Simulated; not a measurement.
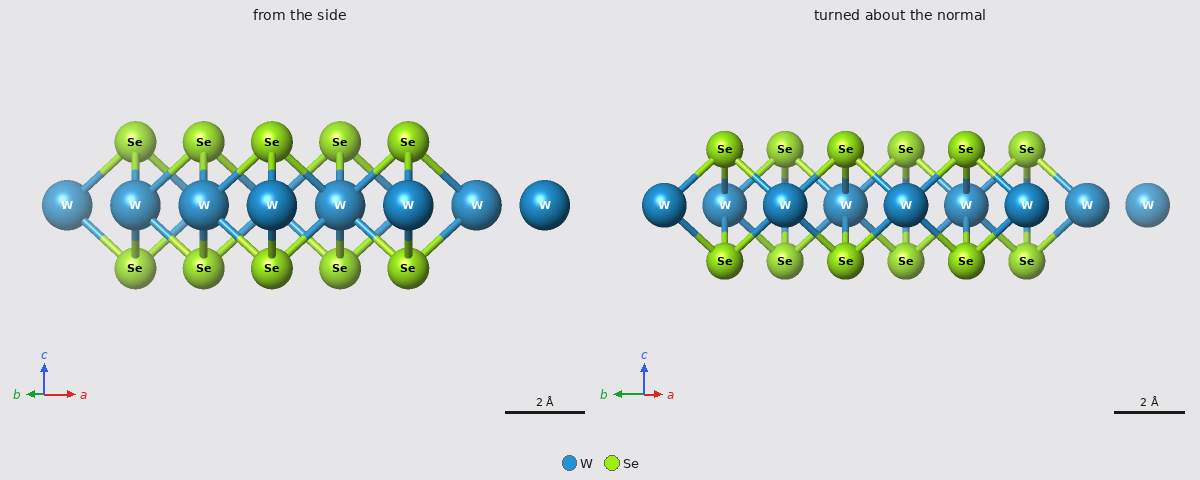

A ball-and-stick picture of a periodic sheet, seen from the side and turned about the normal. The surface normal points up in side views; the vacuum is left out. 2×3 cells are drawn in the plane, with atoms at the edges repeated.

The cell holds 1 W, 2 Se.

Q: Name the terminations.

A: The top face ends in Se, the bottom face in Se. The two faces are alike.

Q: Estimate the thickness.

A: About 3.2 Å from the lowest to the highest atom.

Q: Count the planes and say what each contains, starting at the top.

A: Three planes: Se / W / Se.

Q: How do the atoms link up?

A: Each W has six Se in a trigonal prismatic arrangement at about 2.6 Å. The Se atoms are each bonded to three W in a trigonal pyramidal arrangement at about 2.6 Å. Not all metal-metal contacts are counted. The bonds build WSe2 layers parallel to the surface.

The cell started as a structure listed in the Materials Project. It was relaxed with DFT PBEsol, scalar-relativistic, plane waves, PAW under a constraint or pressure on the cell, so some stress remains.

Time and hardware: the PBEsol cell relaxation behind this (3 atoms in its input) needed 2.6 min on one thread of AMD EPYC 7571, with a peak memory of 0.52 GiB. Command: `dft run input.yaml --threads 1 --pin off --max-ram 2560MiB --backend cpu --events-out ev --progress --plain --runs-dir out`. The host was shared, and the program was a development build.
